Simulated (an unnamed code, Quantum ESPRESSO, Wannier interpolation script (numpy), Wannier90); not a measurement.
# FeNi: anisotropy of the anomalous Hall effect

The moments of FeNi are set along different axes. Does the Hall vector follow them, and does its size change?

Method: PBE, plane waves, spinors with spin–orbit coupling; Wannier interpolation on the unnamed code's states.

### 1. The starting structure

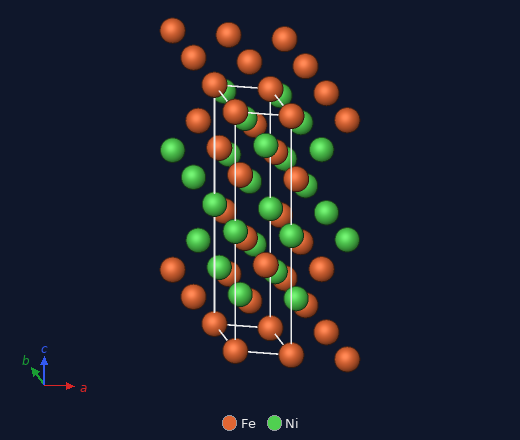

Start, viewed from a free direction; iron orange, nickel green. 2×3×1 cells are drawn. This picture shows the conventional cell, with its axes. Some periodic images of atoms are drawn too.

The cell is taken from the Materials Project. The cell comes from a database of computed structures and need not be a phase that has been made.

### 2. The state with spin–orbit coupling, the unnamed code

Anomalous and spin Hall currents need spin–orbit coupling here, so the states are spinors from the start. The run fixes the density and the energy scale for the windows of the Wannier step. With the coupling on, the direction of the moments lowers the symmetry and decides which components may be finite. A path through the zone is solved too, as a test for the model.

Starting order: parallel moments, majority spin along (0.00, 0.00, 1.00).

The input, input.yaml:

```yaml
crystal:
  lattice:
    - [1.2579322376, 0.726267516, 4.1316480627]
    - [-1.2579322376, 0.726267516, 4.1316480627]
    - [0.0, -1.452535032, 4.1316480627]
  atoms:
    - { symbol: Fe, position: [0.0, 0.0, 0.0], spin: 2.8, spin_axis: [0.0, 0.0, 1.0] }
    - { symbol: Ni, position: [0.5, 0.5, 0.5], spin: 1.0, spin_axis: [0.0, 0.0, 1.0] }
kpoints:
  mp_grid: { grid: [10, 10, 10] }
  band_path:
    path:
      - [0.0, 0.0, 0.0]
      - [0.5, 0.5, 0.5]
      - [0.8127338969, 0.1872661031, 0.5]
      - [0.5, -0.1872661031, 0.1872661031]
      - [0.5, 0.0, 0.0]
      - [0.0, 0.0, 0.0]
    npoints: 15
scf:
  occupations: { method: fermi_dirac, width: 0.05 }
  n_extra_bands: 20
  max_iter: 120
hamiltonian:
  xc: pbe
  pseudopotentials: { kind: nc_fr }
magnetization:
  noncollinear: true
  spin_orbit: true
basis:
  ecutwfc: 1070.0
output:
  write_bands: true
  eigenvalues: true
checkpoint:
  write: ck
```

Run with:

```
$ dft run input.yaml --threads 2 --pin off --max-ram 6144MiB --backend cpu --events-out ev --progress --plain --runs-dir out
```

Numbers of over 12 decimals in the logs are rounded to 6 here.

The program printed:

```text
Warning: basis.ecutwfc = 1070 eV is below the records' recommended 1333.357926 eV, and the density's cutoff is lower with it unless basis.ecutrho_ratio is high enough to keep the records' density cutoff: compare with a run at a higher cutoff
[...]
k-point 0: bands = [... 30 lower, 17.3910, 17.4355, 17.5808, 17.6573, 17.9276, 17.9325, 18.8623, 18.9353, ... 16 higher]
  k-point 1: bands = [... 30 lower, 16.9444, 17.4352, 17.4763, 17.5704, 17.9232, 18.8349, 19.0437, 19.3342, ... 16 higher]
  k-point 2: bands = [... 30 lower, 17.2783, 17.3879, 17.4348, 17.5051, 17.8964, 18.6324, 19.4656, 20.0785, ... 16 higher]
  k-point 115: bands = [... 30 lower, 16.9593, 16.9605, 17.0745, 17.4442, 17.7318, 17.8296, 18.4965, 18.6057, ... 16 higher]
[key lines of the parts left out:]
SCF converged after 15 iterations
Magnetization: |M| = 3.3483 μB,  M = (+0.0000, -0.0000, +3.3483) μB
Free energy (F): -7975.298063 eV
Fermi energy:    18.368326 eV
```

Elapsed: 83 s, on 2 threads of Arm Neoverse V2, shared host; peak memory 0.83 GiB; 2.8 min of CPU time.

Numbers from this step:

- Fermi energy: 18.37 eV
- magnetization: 3.348 μB

The run ends ferromagnetic, in the typed pattern.

The cutoff lies under the one recommended for these potentials, to save time; total energies need not be converged at it.

### 3. The Wannier set

Hall sums need up to millions of k-points, far too many to solve directly. Wannier functions carry the Hamiltonian from a coarse mesh to any point. States in the frozen window are kept exactly on the mesh, and the wide outer window gives the s and p orbitals states to project on.

Trial orbitals: Fe 4s, Fe 4p, Fe 3d, Ni 4s, Ni 4p and Ni 3d (36 spinor functions). The windows are counted from the Fermi energy of the run before: outer to 48.0 eV above it, frozen to 3.0 eV.

input.yaml, the sections that differ from step 2:

```yaml
kpoints:
  mp_grid: { grid: [10, 10, 10] }
checkpoint:
  read: ck
  post_process_only: true
output:
  wannier:
    kmesh: [6, 6, 6]
    projections:
      - { species: Fe, l: s, shell: 4 }
      - { species: Fe, l: p, shell: 4 }
      - { species: Fe, l: d, shell: 3 }
      - { species: Ni, l: s, shell: 4 }
      - { species: Ni, l: p, shell: 4 }
      - { species: Ni, l: d, shell: 3 }
    seedname: w
    disentanglement:
      window: [9.33, 66.37]
      frozen_window: [9.33, 21.37]
      conv_tol: 1.0e-07
      mix: 1.0
    minimise: true
    conv_tol: 1.0e-05
    max_iter: 1500
    write_tb: true
    ahc: { kmesh: [24, 24, 24], sigma_tolerance_s_per_cm: 50.0 }
# crystal, scf, hamiltonian, magnetization, basis: as in step 2
```

The program printed:

```text
[...]
Fe: the file doesn't list 4p, so it is added from the neutral free atom
Ni: the file doesn't list 4p, so it is added from the neutral free atom
[...]
Crystal: 2 atoms, lattice volume = 22.648 Å³
Basis set: ecut = 1070 eV, 1787 PW (Γ), FFT grids on a1−a3, a2−a3, a3
Bands: 54, of which v1, the nominal top of the filled ones, is band 34 counted from 1 (33 counted from 0)
[...]
WARN: <dir> 3912 periodic images of 3912 elements of H(R) lie 4.88e-4 to 1.95e-3 Å beyond their element's nearest image, near the 9.77e-4 Å window within which an element is shared among its images; whether they share it moves the interpolated H(k) by 5.2e-2 eV (Frobenius norm, root mean square over the Brillouin zone); at the model's own mesh points H(k) does not change
[key lines of the parts left out:]
Magnetization: |M| = 3.3483 μB,  M = (-0.0000, -0.0000, +3.3483) μB
Free energy (F): -7975.298063 eV
Fermi energy:    18.368326 eV
```

Wall time 13 min (2 threads); peak memory 2.7 GiB.

This step gave:

```
gauge-invariant spread                         : 20.02 Å²
total spread                                   : 25.55 Å²
line searches of the spread                    : 47
subspace iterations                            : 77
mean miss of frozen states between mesh points : 0.005893 eV
```

### 4. Sums over the zone

The Berry curvature peaks sharply where spin–orbit coupling splits states near the Fermi energy, so the sum is repeated on finer meshes, and a temperature smooths the occupation step.

A script picks the subspace from the projections, lowers the spread by a short descent, and takes spin and orbital operators from the orthonormalised projections. Pairs of states closer than 0.02 eV are damped in the spin and orbital sums (the key broadening serves the optics alone). Meshes are rounded to multiples of the Wannier mesh, and the results are averaged over the point group, which imposes its zeros and equalities. The tops of the windows are set anew from the energies on the Wannier mesh. Vectors are given as (σ_yz, σ_zx, σ_xy). The axis is that of the majority spin, which the programs print as a positive magnetization (up less down electrons); the magnetic moment of electrons points against their spin, so papers that count along it give the other sign.

The input, berry.in:

```
seed = w
model = projections
fermi_energy = 18.36833
temperature = 300
threads = 2
electrons = 18
moments = 0.000 -0.000 2.583  0.000 -0.000 0.751
meshes = 18 18 18  30 30 30  48 48 48
reduce_mesh = true
outer_window = 9.33 64.16
frozen_window = 9.33 21.37
subspace_iterations = 15
spread_steps = 150
start = atomic
broadening = 0.2
plane = -0.5 -0.0 -0.5  1 0 0  0 0 1
plane_points = 61
node_window = 0.2
node_mesh = 14
tight_binding_limit = true
bands_file = bands.tsv
path = 0 0 0  0.5 0.5 0.5  0.8127339 0.1872661 0.5  0.5 -0.1872661 0.1872661  0.5 -0 0  0 0 0
check_window = 1.5
```

Run with:

```
$ python berry.py berry.in
```

The program printed:

```text
Wannier interpolation of Berry-phase quantities

 bands 86, functions 36, k-points 216 (6 6 6), neighbours 8
 states in the outer window: 54 to 69; frozen: 20 to 24
 subspace: Omega_I = 20.8285 A^2 after 15 iterations; least singular value of the projections 7.65e-02; spread descent 46 steps; share on the trial orbitals 0.9926
 total spread 33.9866 A^2
   n      centre (A)                     spread (A^2)
   1    0.0000    0.0000    0.0000     1.4023
   2    0.0000    0.0000    0.0000     1.4342
   3    0.0000    0.0000    0.0000     1.6610
   4    0.0000    0.0000    0.0000     1.7352
   5    0.0000    0.0000    0.0000     1.6438
   6    0.0000    0.0000    0.0000     1.7201
[...]
sums are averaged over 12 operations of the point group (6 with time reversal)
 Fermi level of the model for 18 electrons at 300 K: 18.3794 eV (+11 meV from the typed one)

 bands on the path within 1.5 eV of the Fermi level: miss against the run's own, r.m.s. 4.8 meV, largest 46 meV (1115 levels)
 model ready after 28 s

 anomalous Hall conductivity at the Fermi level (S/cm)
   mesh            T = 0: yz          zx          xy    |  T: yz          zx          xy       seconds   points summed
   18   18   18          0.0         0.0      -866.5  |         0.0         0.0      -655.5       7.9      5832
   30   30   30          0.0         0.0     -1250.2  |         0.0         0.0      -678.5       5.8      4104
   48   48   48          0.0         0.0      -813.3  |         0.0         0.0      -582.4      19.0     14040
 mesh 18 18 18: spin Hall z:xy x:yz y:zx    -187.6    1228.6     234.6; orbital    1885.0    1555.6    1566.6; Nernst   0.000   0.000   0.317
 mesh 30 30 30: spin Hall z:xy x:yz y:zx    -214.2     998.6     285.1; orbital    1863.5    1582.0    1571.4; Nernst   0.000   0.000   1.336
 mesh 48 48 48: spin Hall z:xy x:yz y:zx    -144.0    1094.9     225.2; orbital    1866.4    1637.8    1540.0; Nernst   0.000   0.000   0.094
 without the off-diagonal position elements, mesh 30 30 30, at T:         0.0         0.0      -678.4
 largest part removed by the averaging on the shifted mesh 18 18 18 (noise of model and mesh): ahc 241, shc 219, ohc 154

 at the Fermi level, T = 300 K: states below 18.001, density of states 1.560 /eV a cell
 anomalous Nernst conductivity yz zx xy (A/(m K)):     0.000     0.000     0.094
 plasma energies xx yy zz (eV):    6.324    6.324    5.269
 spin moment of the model (muB):    0.000    0.000    3.310
 orbital moment about the atoms (muB):   0.0000   0.0000   0.1200
 spin Hall conductivity ((hbar/e) S/cm); rows current, columns field
   x      -357.6        0.0        0.0
             0.0      357.6     1094.9
             0.0     -225.2        0.0
   y         0.0      357.6    -1094.9
           357.6        0.0        0.0
           225.2        0.0        0.0
   z         0.0     -144.0        0.0
           144.0        0.0        0.0
             0.0        0.0        0.0
 orbital (atom-centred) Hall conductivity ((hbar/e) S/cm); rows current, columns field
   x       -59.7        0.0        0.0
             0.0       59.7     1637.8
             0.0    -1540.0        0.0
   y         0.0       59.7    -1637.8
            59.7        0.0        0.0
          1540.0        0.0        0.0
   z         0.0     1866.4        0.0
         -1866.4        0.0        0.0
             0.0        0.0        0.0
[...]
curvature map on 61 x 61 points: largest |Omega| x y z (A^2)      118.8       76.8      258.2

 touching points of neighbouring bands within 0.2 eV: 15 found (29 s; the search isn't exhaustive)
    k (fractional)              lower band  E-EF (eV)  Chern number
  -0.3855   0.4823  -0.3857       20      -0.029 line or unresolved
   0.4823  -0.3855  -0.3857       20      -0.029 line or unresolved
  -0.3858  -0.3858   0.4822       20      -0.029 line or unresolved
   0.3858   0.3858  -0.4822       20      -0.029 line or unresolved
  -0.4823   0.3855   0.3857       20      -0.029 line or unresolved
   0.3855  -0.4823   0.3857       20      -0.029 line or unresolved
  -0.4339  -0.2526  -0.2525       19      -0.052       +1
  -0.2526  -0.4339  -0.2525       19      -0.052       +1
  -0.2526  -0.2526  -0.4339       19      -0.052 line or unresolved
   0.4339   0.2526   0.2525       19      -0.052       -1
   0.2526   0.4339   0.2525       19      -0.052       -1
   0.2526   0.2526   0.4339       19      -0.052 line or unresolved
   0.2704   0.2704  -0.1745       17       0.013       +1
  -0.1744   0.2704   0.2704       17       0.014       +1
   0.2704  -0.1744   0.2704       17       0.014       +1

 done after 102 s
```

Elapsed: 1.7 min, on 2 threads; peak memory 0.98 GiB; 2.3 min of CPU time.

The model follows the run's bands within 1.5 eV of the Fermi energy to 4.8 meV r.m.s. and 46 meV at worst, inside the 50 and 400 meV that were set as limits.

On the meshes from coarse to fine the Hall conductivity along the spin axis at 300 K reads -656, -679 and -582 S/cm. The last step changes it by about 16 %, so the sum is not converged.

On the meshes from coarse to fine the spin Hall component z:xy at 300 K reads -188, -214 and -144 (hbar/e) S/cm. The last step changes it by about 49 %, so the sum is not converged.

T = 300 K, mesh [48, 48, 48]. Table of anomalous Hall conductivity, xy by shift of the Fermi energy, zero at the neutral filling:

```csv
shift of the Fermi energy (eV),"anomalous Hall conductivity, xy (S/cm)"
-1.50,-615
-1.25,-672
-1.00,-1781
-0.75,-2225
-0.50,-882
-0.25,-235
0.00,-582
0.25,-342
0.50,-195
0.75,317
1.00,-239
1.25,-259
1.50,155
```

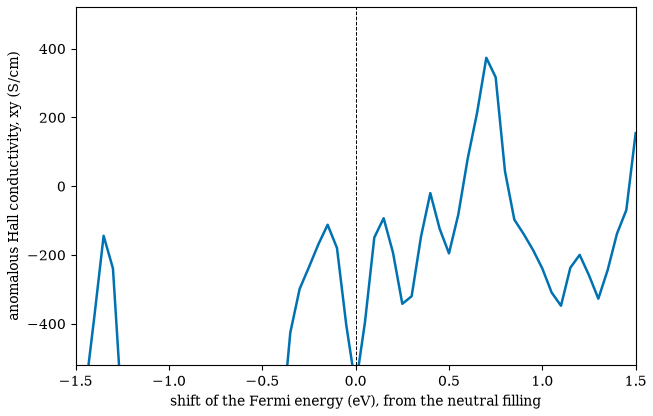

Anomalous Hall conductivity, xy against shift of the Fermi energy.

T = 300 K, mesh [48, 48, 48]. Spin Hall conductivity, z:xy against shift of the Fermi energy, zero at the neutral filling:

```csv
shift of the Fermi energy (eV),"spin Hall conductivity, z:xy ((hbar/e) S/cm)"
-1.4,-6.70
-1.2,293
-1.0,1092
-0.8,922
-0.6,439
-0.4,91.1
-0.2,146
0.0,-144
0.2,-39.6
0.4,-81.8
0.6,134
0.8,102
1.0,-30
1.2,3.80
1.4,30.6
```

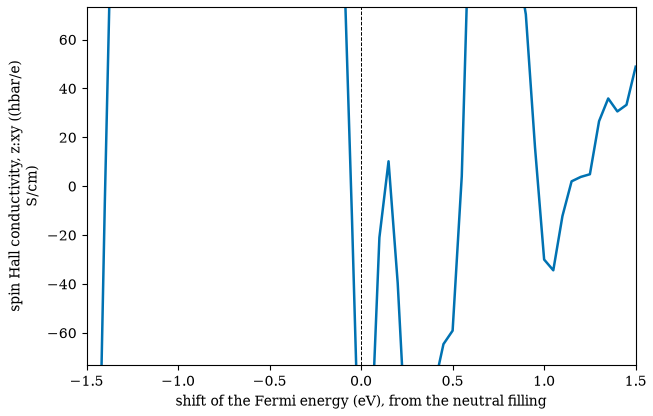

Spin Hall conductivity, z:xy, plotted against shift of the Fermi energy.

### 5. SCF on spinors, the unnamed code

The moments are set along another axis, and the chain is run anew.

Starting order: parallel moments, majority spin along (1.00, 0.00, 0.00).

input.yaml, the sections that differ from step 3:

```yaml
crystal:
  lattice:
    - [1.2579322376, 0.726267516, 4.1316480627]
    - [-1.2579322376, 0.726267516, 4.1316480627]
    - [0.0, -1.452535032, 4.1316480627]
  atoms:
    - { symbol: Fe, position: [0.0, 0.0, 0.0], spin: 2.8, spin_axis: [1.0, 0.0, 0.0] }
    - { symbol: Ni, position: [0.5, 0.5, 0.5], spin: 1.0, spin_axis: [1.0, 0.0, 0.0] }
kpoints:
  mp_grid: { grid: [10, 10, 10] }
  band_path:
    path:
      - [0.0, 0.0, 0.0]
      - [0.5, 0.5, 0.5]
      - [0.8127338969, 0.1872661031, 0.5]
      - [0.5, -0.1872661031, 0.1872661031]
      - [0.5, 0.0, 0.0]
      - [0.0, 0.0, 0.0]
    npoints: 15
output:
  write_bands: true
  eigenvalues: true
checkpoint:
  write: ck
# scf, hamiltonian, magnetization, basis: as in step 3
```

Run with:

```
$ dft run input.yaml --threads 2 --pin off --max-ram 6144MiB --backend cpu --events-out ev --progress --plain --runs-dir out
```

The program printed:

```text
[...]
Crystal: 2 atoms, lattice volume = 22.648 Å³
Basis set: ecut = 1070 eV, 1787 PW (Γ), FFT grids on a1−a3, a2−a3, a3
Bands: 54, of which v1, the nominal top of the filled ones, is band 34 counted from 1 (33 counted from 0)
Symmetry: 4 space group operations
[...]
k-points: 282 of 1000
[...]
k-point 0: bands = [... 30 lower, 17.4081, 17.4520, 17.6220, 17.6226, 17.9278, 17.9327, 18.8976, 18.8976, ... 16 higher]
  k-point 1: bands = [... 30 lower, 16.9314, 17.4407, 17.4725, 17.5680, 17.9249, 18.8403, 19.0365, 19.3335, ... 16 higher]
  k-point 2: bands = [... 30 lower, 17.2747, 17.3826, 17.4497, 17.4972, 17.8929, 18.6351, 19.4622, 20.0788, ... 16 higher]
  k-point 281: bands = [... 30 lower, 16.8652, 17.0086, 17.0136, 17.4401, 17.7852, 17.7865, 18.5500, 18.5504, ... 16 higher]
[key lines of the parts left out:]
SCF converged after 16 iterations
Magnetization: |M| = 3.3475 μB,  M = (+3.3475, +0.0000, -0.0000) μB
Free energy (F): -7975.298118 eV
Fermi energy:    18.368912 eV
```

The job ended after 3 min (2 threads; peak memory 1.5 GiB; 6 min of CPU time).

Numbers from this step:

- Fermi energy: 18.37 eV
- magnetization: 3.348 μB

The run ends ferromagnetic, in the typed pattern.

### 6. The Wannier set

The Wannier step is made anew for this run.

Trial orbitals: Fe 4s, Fe 4p, Fe 3d, Ni 4s, Ni 4p and Ni 3d (36 spinor functions). The windows are counted from the Fermi energy of the run before: outer to 48.0 eV above it, frozen to 3.0 eV.

input.yaml, the sections that differ from step 5:

```yaml
kpoints:
  mp_grid: { grid: [10, 10, 10] }
checkpoint:
  read: ck
  post_process_only: true
output:
  wannier:
    kmesh: [6, 6, 6]
    projections:
      - { species: Fe, l: s, shell: 4 }
      - { species: Fe, l: p, shell: 4 }
      - { species: Fe, l: d, shell: 3 }
      - { species: Ni, l: s, shell: 4 }
      - { species: Ni, l: p, shell: 4 }
      - { species: Ni, l: d, shell: 3 }
    seedname: w
    disentanglement: { window: [9.33, 66.37], frozen_window: [9.33, 21.37] }
# crystal, scf, hamiltonian, magnetization, basis: as in step 5
```

The program printed:

```text
[...]
Fe: the file doesn't list 4p, so it is added from the neutral free atom
Ni: the file doesn't list 4p, so it is added from the neutral free atom
[...]
Crystal: 2 atoms, lattice volume = 22.648 Å³
Basis set: ecut = 1070 eV, 1787 PW (Γ), FFT grids on a1−a3, a2−a3, a3
Bands: 54, of which v1, the nominal top of the filled ones, is band 34 counted from 1 (33 counted from 0)
[...]
--- Band table (eV; the first three rows and the last of 282) ---
  k-point 0: bands = [... 30 lower, 17.4081, 17.4520, 17.6220, 17.6226, 17.9278, 17.9327, 18.8976, 18.8976, ... 16 higher]
  k-point 1: bands = [... 30 lower, 16.9314, 17.4407, 17.4725, 17.5680, 17.9249, 18.8403, 19.0365, 19.3335, ... 16 higher]
  k-point 2: bands = [... 30 lower, 17.2747, 17.3826, 17.4497, 17.4972, 17.8929, 18.6351, 19.4622, 20.0788, ... 16 higher]
  k-point 281: bands = [... 30 lower, 16.8652, 17.0086, 17.0136, 17.4401, 17.7852, 17.7865, 18.5500, 18.5504, ... 16 higher]
[key lines of the parts left out:]
Magnetization: |M| = 3.3475 μB,  M = (+3.3475, -0.0000, -0.0000) μB
Free energy (F): -7975.298118 eV
Fermi energy:    18.368912 eV
```

Wall time 5.3 min (2 threads); peak memory 2.4 GiB.

The run warns that some states missed the solver's threshold; the test on the path below shows whether that reached the model.

The run wrote the overlaps, projections and energies for the next step.

(Continued in part 2 of 2.)

[Logs and program files are shortened in this print: banners, set-up blocks, solver, clock and traceback lines can be left out without a mark of their own.]

[Logs are printed without paths, hosts, clocks, repeated set-up lines and the standing remarks that a program may print on its own settings, such as how far it seeks lower states.]

[Hosts, paths, dates, database ids (printed as entryN), source tags and the programs' standing remarks are cut or masked in the printed files.]

[Where a cell is said to come from a database of computed structures, the database is the Materials Project.]

[Lattice constants of own cells that a recipe calls measured were typed without a cited source.]

[This study's Quantum ESPRESSO runs used version 7.5.]
